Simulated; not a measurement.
**The self-interstitial N_i (6-fold void) in AlN (F-43m) at charge −2**

Wanted: the geometry of N_i (6-fold void) at charge −2 in AlN (F-43m), and the states that it brings. We take a cell of 54 host atoms with 1 N put in.

Program: an electronic-structure code. Level of theory: plane-wave PAW DFT, r2SCAN; relaxation and single points of a defect supercell at fixed charge in a uniform background. Results are calculated unless marked as measured.

## (1) Set-up

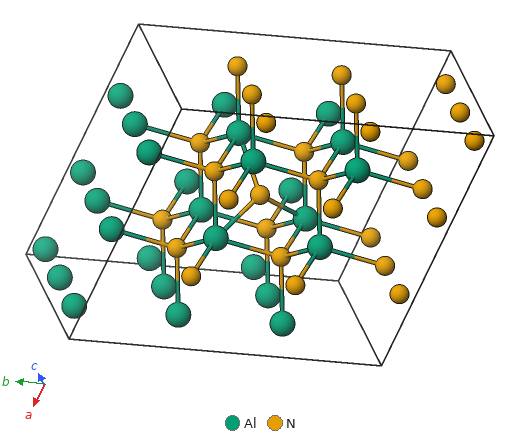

Start, viewed from a free direction; aluminium teal, nitrogen orange. Bonds to atoms that aren't drawn are left out.

The cell holds 55 atoms: 27 Al and 28 N. Cell: a = 9.270 Å, b = 9.270 Å, c = 9.270 Å, α = 60.0°, β = 60.0°, γ = 60.0°. It derives from AlN (space group F-43m). Nearest the centre at fractional (0.875, 0.208, 0.208): N55 at 0.00 Å, N2 at 1.81 Å, N40 at 1.81 Å, N44 at 1.81 Å, Al7 at 1.81 Å, Al3 at 1.81 Å, Al45 at 1.81 Å, Al1 at 2.84 Å. The cell carries charge −2.

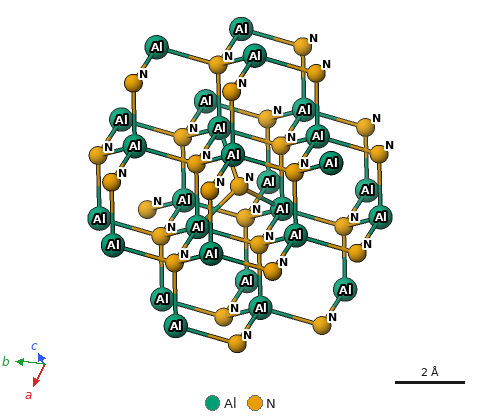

The atoms within 5 Å of the centre.

Structure file:

```xyz
55
Lattice="0.0000 6.5546 6.5546 6.5546 0.0000 6.5546 6.5546 6.5546 0.0000" Properties=species:S:1:pos:R:3 pbc="T T T"
Al    0.0000    0.0000    0.0000
N     1.0924    1.0924    1.0924
Al    2.1849    2.1849    0.0000
N     3.2773    3.2773    1.0924
Al    4.3698    4.3698    0.0000
N     5.4622    5.4622    1.0924
Al    2.1849    0.0000    2.1849
N     3.2773    1.0924    3.2773
Al    4.3698    2.1849    2.1849
N     5.4622    3.2773    3.2773
Al    6.5546    4.3698    2.1849
N     7.6471    5.4622    3.2773
Al    4.3698    0.0000    4.3698
N     5.4622    1.0924    5.4622
Al    6.5546    2.1849    4.3698
N     7.6471    3.2773    5.4622
Al    8.7395    4.3698    4.3698
N     9.8320    5.4622    5.4622
Al    0.0000    2.1849    2.1849
N     1.0924    3.2773    3.2773
Al    2.1849    4.3698    2.1849
N     3.2773    5.4622    3.2773
Al    4.3698    6.5546    2.1849
N     5.4622    7.6471    3.2773
Al    2.1849    2.1849    4.3698
N     3.2773    3.2773    5.4622
Al    4.3698    4.3698    4.3698
N     5.4622    5.4622    5.4622
Al    6.5546    6.5546    4.3698
N     7.6471    7.6471    5.4622
Al    4.3698    2.1849    6.5546
N     5.4622    3.2773    7.6471
Al    6.5546    4.3698    6.5546
N     7.6471    5.4622    7.6471
Al    8.7395    6.5546    6.5546
N     9.8320    7.6471    7.6471
Al    0.0000    4.3698    4.3698
N     1.0924    5.4622    5.4622
Al    2.1849    6.5546    4.3698
N     3.2773    7.6471    5.4622
Al    4.3698    8.7395    4.3698
N     5.4622    9.8320    5.4622
Al    2.1849    4.3698    6.5546
N     3.2773    5.4622    7.6471
Al    4.3698    6.5546    6.5546
N     5.4622    7.6471    7.6471
Al    6.5546    8.7395    6.5546
N     7.6471    9.8320    7.6471
Al    4.3698    4.3698    8.7395
N     5.4622    5.4622    9.8320
Al    6.5546    6.5546    8.7395
N     7.6471    7.6471    9.8320
Al    8.7395    8.7395    8.7395
N     9.8320    9.8320    9.8320
N     2.7311    7.1009    7.1009
```

Screening for the image-charge correction: ε∞ = 4.64, ε0 = 8.52, computed on the host (DFPT, PBEsol, on the r2SCAN cell), and a cell off the functional's own equilibrium shifts the ionic part.

The cell's shortest repeat is 9.3 Å.

The run is spin-polarised, with the moment locked to 1 μB.

## (2) Relaxing the atoms, r2SCAN

Each atom starts 0.05 Å or so off its site in a random direction: a symmetric start keeps its symmetry, and would miss off-centre moves and Jahn–Teller distortions. Forces are taken at one point at (¼, ¼, ¼). The cell holds 2 electrons more than the neutral one, with a uniform background that keeps it neutral on the whole. The electron count is odd, so at least one spin is unpaired; this run locks the moment at 1 μB.

qm2_M1.relax/input.yaml reads:

```yaml
crystal:
  lattice:
    - [0.0, 6.55463774, 6.55463774]
    - [6.55463774, 0.0, 6.55463774]
    - [6.55463774, 6.55463774, 0.0]
  atoms:
    - { symbol: Al, position: [0.0, 0.0, 0.0] }
    - { symbol: "N", position: [0.08333333, 0.08333333, 0.08333333] }
    - { symbol: Al, position: [0.0, 0.0, 0.33333333] }
    - { symbol: "N", position: [0.08333333, 0.08333333, 0.41666667] }
    - { symbol: Al, position: [0.0, 0.0, 0.66666667] }
    - { symbol: "N", position: [0.08333333, 0.08333333, 0.75] }
    - { symbol: Al, position: [0.0, 0.33333333, 0.0] }
    - { symbol: "N", position: [0.08333333, 0.41666667, 0.08333333] }
    - { symbol: Al, position: [0.0, 0.33333333, 0.33333333] }
    - { symbol: "N", position: [0.08333333, 0.41666667, 0.41666667] }
    - { symbol: Al, position: [0.0, 0.33333333, 0.66666667] }
    - { symbol: "N", position: [0.08333333, 0.41666667, 0.75] }
    - { symbol: Al, position: [0.0, 0.66666667, 0.0] }
    - { symbol: "N", position: [0.08333333, 0.75, 0.08333333] }
    - { symbol: Al, position: [0.0, 0.66666667, 0.33333333] }
    - { symbol: "N", position: [0.08333333, 0.75, 0.41666667] }
    - { symbol: Al, position: [0.0, 0.66666667, 0.66666667] }
    - { symbol: "N", position: [0.08333333, 0.75, 0.75] }
    - { symbol: Al, position: [0.33333333, 0.0, 0.0] }
    - { symbol: "N", position: [0.41666667, 0.08333333, 0.08333333] }
    - { symbol: Al, position: [0.33333333, 0.0, 0.33333333] }
    - { symbol: "N", position: [0.41666667, 0.08333333, 0.41666667] }
    - { symbol: Al, position: [0.33333333, 0.0, 0.66666667] }
    - { symbol: "N", position: [0.41666667, 0.08333333, 0.75] }
    - { symbol: Al, position: [0.33333333, 0.33333333, 0.0] }
    - { symbol: "N", position: [0.41666667, 0.41666667, 0.08333333] }
    - { symbol: Al, position: [0.33333333, 0.33333333, 0.33333333] }
    - { symbol: "N", position: [0.41666667, 0.41666667, 0.41666667] }
    - { symbol: Al, position: [0.33333333, 0.33333333, 0.66666667] }
    - { symbol: "N", position: [0.41666667, 0.41666667, 0.75] }
    - { symbol: Al, position: [0.33333333, 0.66666667, 0.0] }
    - { symbol: "N", position: [0.41666667, 0.75, 0.08333333] }
    - { symbol: Al, position: [0.33333333, 0.66666667, 0.33333333] }
    - { symbol: "N", position: [0.41666667, 0.75, 0.41666667] }
    - { symbol: Al, position: [0.33333333, 0.66666667, 0.66666667] }
    - { symbol: "N", position: [0.41666667, 0.75, 0.75] }
    - { symbol: Al, position: [0.66666667, 0.0, 0.0] }
    - { symbol: "N", position: [0.75, 0.08333333, 0.08333333] }
    - { symbol: Al, position: [0.66666667, 0.0, 0.33333333] }
    - { symbol: "N", position: [0.75, 0.08333333, 0.41666667] }
    - { symbol: Al, position: [0.66666667, 0.0, 0.66666667] }
    - { symbol: "N", position: [0.75, 0.08333333, 0.75] }
    - { symbol: Al, position: [0.66666667, 0.33333333, 0.0] }
    - { symbol: "N", position: [0.75, 0.41666667, 0.08333333] }
    - { symbol: Al, position: [0.66666667, 0.33333333, 0.33333333] }
    - { symbol: "N", position: [0.75, 0.41666667, 0.41666667] }
    - { symbol: Al, position: [0.66666667, 0.33333333, 0.66666667] }
    - { symbol: "N", position: [0.75, 0.41666667, 0.75] }
    - { symbol: Al, position: [0.66666667, 0.66666667, 0.0] }
    - { symbol: "N", position: [0.75, 0.75, 0.08333333] }
    - { symbol: Al, position: [0.66666667, 0.66666667, 0.33333333] }
    - { symbol: "N", position: [0.75, 0.75, 0.41666667] }
    - { symbol: Al, position: [0.66666667, 0.66666667, 0.66666667] }
    - { symbol: "N", position: [0.75, 0.75, 0.75] }
    - { symbol: "N", position: [0.875, 0.208333, 0.208333] }
  host:
    repeats: [3, 3, 3]
    atoms:
      - { symbol: Al, position: [0.0, 0.0, 0.0] }
      - { symbol: "N", position: [0.25, 0.25, 0.25] }
total_charge: -2
basis:
  ecutwfc: 500
  xc_grid: 2
hamiltonian:
  xc: r2scan
kpoints:
  mp_grid: { grid: [1, 1, 1], shift: [0.25, 0.25, 0.25] }
magnetization:
  spin_polarized: true
  initial_magnetization: 1
  spin_locking: { lock_magnetization: hard }
scf:
  occupations: { method: fixed }
  max_iter: 100
output:
  forces: true
  charged_corrections:
    epsilon: 4.64
    static_epsilon: 8.52
    defect_position: [0.875, 0.208333, 0.208333]
relax:
  f_tol: 0.02
  max_steps: 80
  random_displacement: { amplitude: 0.05, seed: 8677 }
checkpoint:
  write: "../qm2_M1.relax.run"
  compress: false
  write_wavefunctions: true
  write_every: 100000
```

Launch:

```
$ dft run input.yaml --threads 4 --pin off --max-ram 7536MiB --backend cpu --events-out ev --progress --plain --runs-dir out
```

Numbers of over 12 decimals in the logs are rounded to 6 here.

Log:

```text
[... repeated set-up lines and file paths are left out, and long positions are rounded to six places ...]
Warning: This run holds its total moment fixed (magnetization.spin_locking.lock_magnetization: hard) and mixes its density by anderson or broyden (scf.mixing.algorithm, typed or taken by auto). [...]
Engine: dft, aarch64-unknown-linux-gnu
Pseudopotentials: kind: paw
Pseudopotential: Al, paw, valence charge 3, recommended cutoff 500 eV (meta_gga), Al.paw
Pseudopotential: N, paw, valence charge 5, recommended cutoff 500 eV (meta_gga), N.paw
Functional definition: r2SCAN
  parameter k0 = 0.174
  parameter k1 = 0.065
  parameter a1 = 4.9479
  exchange = r2scan_x(k0 = k0, k1 = k1, a1 = a1)
  correlation = r2scan_c
Crystal: 55 atoms, lattice volume = 563.217 Å³
Basis set: ecut = 500 eV, 14331 PW (Γ), exchange–correlation on 144×144×144 points (8 copies of the dense FFT grid, shifted against one another)
Bands: 167, of which v1, the nominal top of the filled ones, is band 112 counted from 1 (111 counted from 0)
Symmetry: 1 space group operations
k-points: 1
Non-local potential: Al, projectors of the file, l = 0: 2, l = 1: 2, l = 2: 1
Non-local potential: N, projectors of the file, l = 0: 2, l = 1: 2, l = 2: 1
PAW form: soft (Blöchl's): semilocal exchange-correlation on the pseudo side does not see the compensation charge
PAW frozen core: Al, regenerated for the run's functional (the file was generated under x = pbe(κ = 0.804, μ = 0.219515), c = pbe(β = 0.066725))
PAW frozen core: N, regenerated for the run's functional (the file was generated under x = pbe(κ = 0.804, μ = 0.219515), c = pbe(β = 0.066725))
PAW one-centre angular grid: Al, 302 points (default); XC on 160 Gauss nodes
PAW one-centre angular grid: N, 302 points (default); XC on 160 Gauss nodes
Initial density: superposition of atomic densities (chi_scale 0.1, normalization cell, long waves kept (reshape's long-wave potential 0.16 eV rms))
Starting moments: Σ|m| = 1 μB on 55 of 55 sites
Initial wavefunctions: pseudopotential atomic-orbital guess
Functional: x = r2scan, c = r2scan; τ floored in thin density (d = 2e-4 eV/Å³)
SCF iter   1: F=—  HF=-25440.160463 eV  |F-HF|=—  |Δ(HF+E_count)|=         —  Δρ=6.58e-2 (↑6.58e-2 ↓6.46e-2)  dr2=1.19e2  dr2_τ=3.94e0  dr2_m=3.23e-1  M=1.000 μB ∫|m|=1.010 μB  β_m=1.20  ethr=3.10e-3  ⟨swp⟩=5.0  Hψ=1078  notcnv=0  defer=102
preconditioner: auto → Resta (q_TF=auto, 2.338 Å⁻¹)  ε∞=3.4  [insulator: Δε(μ)=0.652 eV  Ē_g=15.234 eV  n_scr=112 (ndim 8)  ℏωp=23.4 eV  f_vac=0.000  ε∞_Penn≈3.4]
spin=Collinear: Resta preconditioning applied to the charge; magnetization (m = ρ↑ − ρ↓) channel mixes plain (no charge-response kernel on spin).
SCF iter   2: F=—  HF=-25419.114293 eV  |F-HF|=—  |Δ(HF+E_count)|=    2.10e1  Δρ=3.38e-2 (↑3.38e-2 ↓3.38e-2)  dr2=3.14e1  dr2_τ=3.12e-1  dr2_m=1.21e-2  M=1.000 μB ∫|m|=1.146 μB  β_m=1.20  ethr=3.10e-3  ⟨swp⟩=3.0  Hψ=587  notcnv=0  defer=106  κ⁻¹=1.0e0(r=1)
SCF iter   3: F=—  HF=-25416.279644 eV  |F-HF|=—  |Δ(HF+E_count)|=    2.83e0  Δρ=1.81e-2 (↑1.81e-2 ↓1.79e-2)  dr2=5.32e0  dr2_τ=4.92e-2  dr2_m=9.02e-3  M=1.000 μB ∫|m|=1.254 μB  β_m=1.20  ethr=3.10e-3  ⟨swp⟩=2.5  Hψ=525  notcnv=0  defer=104  κ⁻¹=6.6e-2(r=2)
SCF iter   4: F=—  HF=-25416.699289 eV  |F-HF|=—  |Δ(HF+E_count)|=   4.20e-1  Δρ=1.24e-2 (↑1.24e-2 ↓1.22e-2)  dr2=2.22e0  dr2_τ=4.48e-2  dr2_m=1.26e-2  M=1.000 μB ∫|m|=1.257 μB  β_m=1.20  ethr=2.38e-3  ⟨swp⟩=2.5  Hψ=392  notcnv=0  defer=104  κ⁻¹=4.8e-2(r=3)
SCF iter   5: F=—  HF=-25416.757195 eV  |F-HF|=—  |Δ(HF+E_count)|=   5.79e-2  Δρ=8.41e-3 (↑8.41e-3 ↓8.37e-3)  dr2=8.16e-1  dr2_τ=1.28e-2  dr2_m=8.11e-4  M=1.000 μB ∫|m|=1.262 μB  β_m=1.20  ethr=9.96e-4  ⟨swp⟩=1.5  Hψ=351  notcnv=0  defer=107  κ⁻¹=4.0e-3(r=4)
SCF iter   6: F=—  HF=-25416.837165 eV  |F-HF|=—  |Δ(HF+E_count)|=   8.00e-2  Δρ=1.57e-3 (↑1.43e-3 ↓1.57e-3)  dr2=3.86e-2  dr2_τ=7.62e-4  dr2_m=5.48e-4  M=1.000 μB ∫|m|=1.294 μB  β_m=1.20  ethr=3.66e-4  ⟨swp⟩=2.0  Hψ=245  notcnv=0  defer=107  κ⁻¹=3.7e-4(r=5)
SCF iter   7: F=—  HF=-25416.842453 eV  |F-HF|=—  |Δ(HF+E_count)|=   5.29e-3  Δρ=7.56e-4 (↑7.56e-4 ↓7.47e-4)  dr2=7.40e-3  dr2_τ=1.31e-4  dr2_m=2.49e-5  M=1.000 μB ∫|m|=1.308 μB  β_m=1.20  ethr=1.73e-5  ⟨swp⟩=2.0  Hψ=550  notcnv=0  defer=107  κ⁻¹=3.2e-5(r=6)
SCF iter   8: F=—  HF=-25416.844132 eV  |F-HF|=—  |Δ(HF+E_count)|=   1.68e-3  Δρ=2.68e-4 (↑2.68e-4 ↓2.59e-4)  dr2=8.65e-4  dr2_τ=2.00e-5  dr2_m=1.37e-5  M=1.000 μB ∫|m|=1.328 μB  β_m=1.20  ethr=3.32e-6  ⟨swp⟩=2.0  Hψ=433  notcnv=0  defer=107  κ⁻¹=6.7e-6(r=7)
SCF iter   9: F=—  HF=-25416.844808 eV  |F-HF|=—  |Δ(HF+E_count)|=   6.76e-4  Δρ=9.52e-5 (↑9.52e-5 ↓8.88e-5)  dr2=1.58e-4  dr2_τ=1.68e-6  dr2_m=1.84e-6  M=1.000 μB ∫|m|=1.338 μB  β_m=1.20  ethr=3.88e-7  ⟨swp⟩=2.0  Hψ=462  notcnv=0  defer=107  κ⁻¹=1.5e-6(r=8)
SCF iter  10: F=—  HF=-25416.844910 eV  |F-HF|=—  |Δ(HF+E_count)|=   1.02e-4  Δρ=4.79e-5 (↑4.79e-5 ↓4.72e-5)  dr2=3.97e-5  dr2_τ=4.39e-7  dr2_m=9.98e-7  M=1.000 μB ∫|m|=1.342 μB  β_m=1.20  ethr=7.10e-8  ⟨swp⟩=2.0  Hψ=458  notcnv=0  defer=107  κ⁻¹=1.0e-6(r=8)
[...]
relax step   9: F+E_penalty+E_count = -25425.20997648 eV  Δ(F+E_penalty+E_count) = -3.992e-2 eV  max|allowed force component| = 1.380e-1 eV/Å  Δτ_max = 0.0383 Å  (6 SCF iters, dr2 threshold 1.00e-4 eV, accepted)
relax step  10: F+E_penalty+E_count = -25425.21139127 eV  Δ(F+E_penalty+E_count) = -1.415e-3 eV  max|allowed force component| = 8.398e-2 eV/Å  Δτ_max = 0.0115 Å  (7 SCF iters, dr2 threshold 1.19e-6 eV, accepted)
relax step  11: F+E_penalty+E_count = -25425.21300000 eV  Δ(F+E_penalty+E_count) = -1.609e-3 eV  max|allowed force component| = 2.619e-2 eV/Å  Δτ_max = 0.0042 Å  (7 SCF iters, dr2 threshold 4.41e-7 eV, accepted)
[...]
relax step  12: F+E_penalty+E_count = -25425.21312780 eV  Δ(F+E_penalty+E_count) = -1.278e-4 eV  max|allowed force component| = 1.737e-2 eV/Å  Δτ_max = 0.0027 Å  (7 SCF iters, accepted)
NSCF: frozen V_eff on 1 k-points
the band table was solved once a step of the walk had ended and its energy, with any forces and stress, was formed, with the checks that follow a solve (1923 applications of the Hamiltonian). They found nothing against the state; [...]
iter 1 solved again at ethr=3.05e-12 eV; its pass at ethr=3.10e-3 eV (dr2=6.81e-9 eV) is discarded
SCF iter   1: F=—  HF=-25425.213128 eV  |F-HF|=—  |Δ(HF+E_count)|=         —  Δρ=7.86e-7 (↑7.86e-7 ↓6.74e-7)  dr2=6.80e-9  dr2_τ=1.28e-10  dr2_m=3.27e-10  M=1.000 μB ∫|m|=1.155 μB  β_m=1.20  ethr=3.05e-12  ⟨swp⟩=1.0  Hψ=934  notcnv=0
SCF iter   2: F=-25425.213128 eV  HF=-25425.213128 eV  |F-HF|=2.20e-9  |Δ(HF+E_count)|=   2.43e-9  Δρ=4.94e-7 (↑4.94e-7 ↓4.94e-7)  dr2=3.50e-9  dr2_τ=4.36e-11  dr2_m=1.56e-11  M=1.000 μB ∫|m|=1.155 μB  ethr=3.05e-12  ⟨swp⟩=2.5  Hψ=566  notcnv=0
SCF 13 converged in 2 iterations: F = -25425.213128 eV  dr2 = 3.50e-9
NSCF: frozen V_eff on 1 k-points
the band table was solved once a step of the walk had ended and its energy, with any forces and stress, was formed, with the checks that follow a solve (1301 applications of the Hamiltonian). They found nothing against the state; [...]
SCF converged after 2 iterations
Stability not checked: this state was not tested for a lower state beside it, because the mixer in use, unlike msr1, does not test its closes by its own steps (another_mixer; see scf.mixing.algorithm and scf.lower_state_search)
Magnetization: 1.0000 μB (112.0000 up, 111.0000 down)
Absolute magnetization: 1.1591 μB (∫|ρ↑−ρ↓|, with the PAW one-centre terms)
Spin contamination: 0.0057 ħ² per cell (⟨S²⟩ above its minimum at these occupations)
Per-site moments (μB) at R_I (Å): [(6.440572664118253e-5, 0.742721), (-0.00135084, 0.739895), (0.00230732, 0.744450), [... 52 left out ...]
Free energy (F): -25425.213128 eV
Harris-Foulkes:  -25425.213128 eV  (|F-HF|=2.20e-9)
Internal energy: -25425.213128 eV  (E = F + TS)
E sigma→0 (E₀):  -25425.213128 eV
Fermi energy:    8.663169 (↑ 8.615982, ↓ 8.663169) eV
--- Per-component energies (eV) ---
  E_band       = 368.839584
  E_kinetic    = 4528.992326
  E_local      = -6298.981793  (includes V_loc(G=0)·N_el)
  E_nonlocal   = 1520.436645
  E_hartree    = 2219.268612
  E_xc         = -2754.493751
  E_vxc        = -3337.746347  (∫ρ·V_xc dr)
  E_paw        = -16401.695832  (= ΣΔE_a)
  E_vpaw       = -661.669720  (= ΣTr[D̂ρ^β])
  E_aug_tail   = 0.000492  (compensation charges beyond the density's cutoff)
  E_vtau       = 179.270833  (kinetic-family band-sum trace: ∫τ·v_τ [+ j·A + Jᵃ·Aᵃ] dr)
  E_ewald      = -8236.289101
  E_core_change = -2.450726  (= ΣΔE_core)
  E_smearing   = -0.000000  (= −TS)
  E_closure    = 0.000000  (closes the sum)
  E_deformation_potential = -34.785481  (in the stress; not in F)
  Σ components = -25425.213128   (vs F -25425.213128, Δ=0.00e0)
--- Forces (eV/Å), atoms counted from 1 ---
  atom   1  Al     0.00118994     0.00124323     0.00088292
  atom   2  N     -0.00853136    -0.00066264     0.00009948
  atom   3  Al     0.00441417     0.00435880     0.00227619
  [... 3 atoms left out ...]
  atom   7  Al    -0.00548932    -0.00714956    -0.00150083
  [... 30 atoms left out ...]
  atom  38  N     -0.00098570    -0.00012043    -0.00001536
  atom  39  Al     0.00054277     0.00165290     0.00207724
  atom  40  N      0.00240017    -0.00278999    -0.00325910
  [... 3 atoms left out ...]
  atom  44  N     -0.00221811    -0.00758000     0.00150635
  atom  45  Al     0.00132045     0.00750402    -0.00267860
  [... 9 atoms left out ...]
  atom  55  N     -0.00609178    -0.00284554     0.01742635
  max |Σ_I F_I| component: 4.63e-2 eV/Å
--- Charged-cell corrections in eV (Makov–Payne, q = -2.000 e, ε = 8.520) ---
  F (periodic)     = -25425.213128  (uncorrected; the corrections below are reported, never added to it)
  E_corr1          = +1.182197  (monopole, q²α_M/2εL)
  F Makov-Payne    = -25424.030931  (F + E_corr1; no measured alignment; for a localised charge, not one spread in a band: unchecked)
  no potential alignment in this run, which stands beside a crystal: run the host's input off dft write-host-input, and read the two finished runs by dft place-levels (neither reads a slab, a wire or a sheet, whose cell leaves a vacuum)
--- Band table (eV) ---
  k-point 0 ↑: bands = ["-9.0050", "-8.3109", "-7.9829", "-7.7492", [... 159 left out ...] "18.7072", "18.9189", "18.9397", "19.1930"]
  k-point 0 ↓: bands = ["-8.9260", "-8.1707", "-7.8012", "-7.7296", [... 159 left out ...] "18.7172", "18.9243", "18.9440", "19.2102"]
--- Relaxed structure (12 steps of the walk, 12 accepted, 0 SCFs on fresh bases) ---
  F+E_penalty+E_count = -25425.21312780 eV   max|allowed force component| = 1.737e-2 eV/Å
  atoms:
    - { symbol: Al, position: [0.003123, -0.006162, -0.003867] }
    - { symbol: N, position: [0.102122, 0.064099, 0.063812] }
    - { symbol: Al, position: [0.007607, 0.010038, 0.322463] }
    [... 3 atoms left out ...]
    - { symbol: Al, position: [-0.010071, 0.322420, 0.011189] }
    [... 30 atoms left out ...]
    - { symbol: N, position: [0.750945, 0.083446, 0.080372] }
    - { symbol: Al, position: [0.668585, 0.001086, 0.330914] }
    - { symbol: N, position: [0.743883, 0.076299, 0.421903] }
    [... 3 atoms left out ...]
    - { symbol: N, position: [0.731570, 0.434644, 0.063813] }
    - { symbol: Al, position: [0.677558, 0.340165, 0.322426] }
    [... 9 atoms left out ...]
    - { symbol: N, position: [0.915587, 0.248105, 0.250191] }
```

The job ended after 3.6 min (4 threads of Arm Neoverse V1, shared host; peak memory 1.8 GiB; 14 min of CPU time).

[end of part 1 of 2]

[Logs are printed without paths, hosts, clocks, repeated set-up lines and the standing remarks that a program may print on its own settings, such as how far it seeks lower states.]

[Hosts, paths, dates, database ids (printed as entryN), source tags and the programs' standing remarks are cut or masked in the printed files.]

[A defect's name tells the site on which it was built; relaxed atoms can leave that site.]

[For some hosts the program warned that the k-mesh of the response run may be too coarse for force constants and the static dielectric constant; such warnings are not shown here.]
